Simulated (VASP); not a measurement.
# Neighbours in MgPd, shell by shell

MgPd in the cubic space group Pm3̄m; a = 3.144 Å. The picture shows the structure after relaxing cell and atoms with PBEsol in VASP.

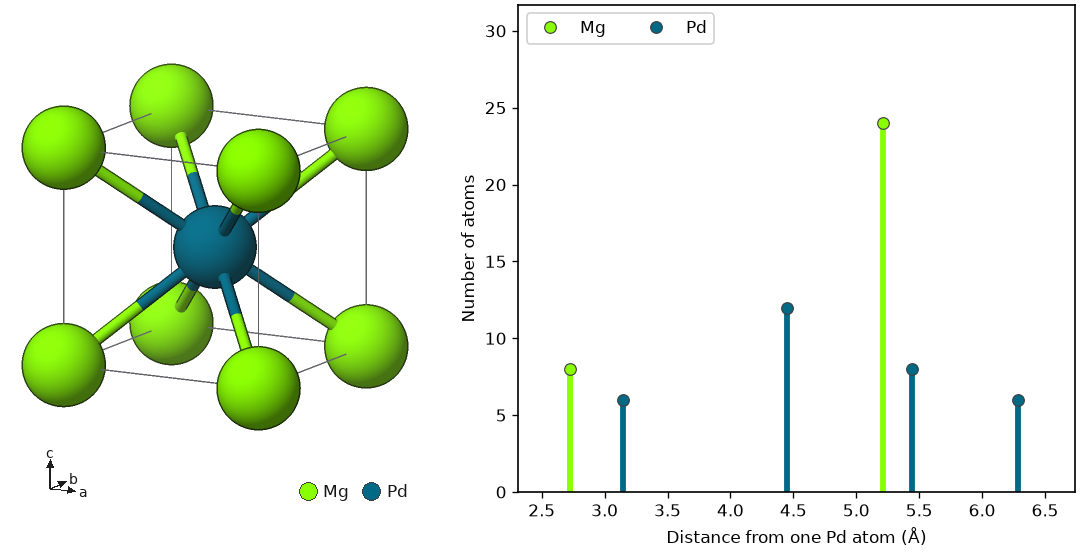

Counting outward from one Pd, the atoms come in shells: 8 Mg at 2.72 Å, 6 Pd at 3.14 Å, 12 Pd at 4.45 Å and 24 Mg at 5.21 Å. These are the distances at which a pair distribution function of the crystal peaks. The nearest other Pd atoms lie 3.14 Å away, 1.15 times as far as the first shell.

| distance (Å) | element | atoms |
| --- | --- | --- |
| 2.723 | Mg | 8 |
| 3.144 | Pd | 6 |
| 4.447 | Pd | 12 |
| 5.214 | Mg | 24 |
| 5.446 | Pd | 8 |
| 6.289 | Pd | 6 |

The run (VASP, cell relaxation, PBEsol, MgPd, 2 atoms, k-mesh 6×6×6, cutoff 350 eV) took 2.6 s on 4 MPI ranks of AMD EPYC 9R14 (Zen 4), shared host.
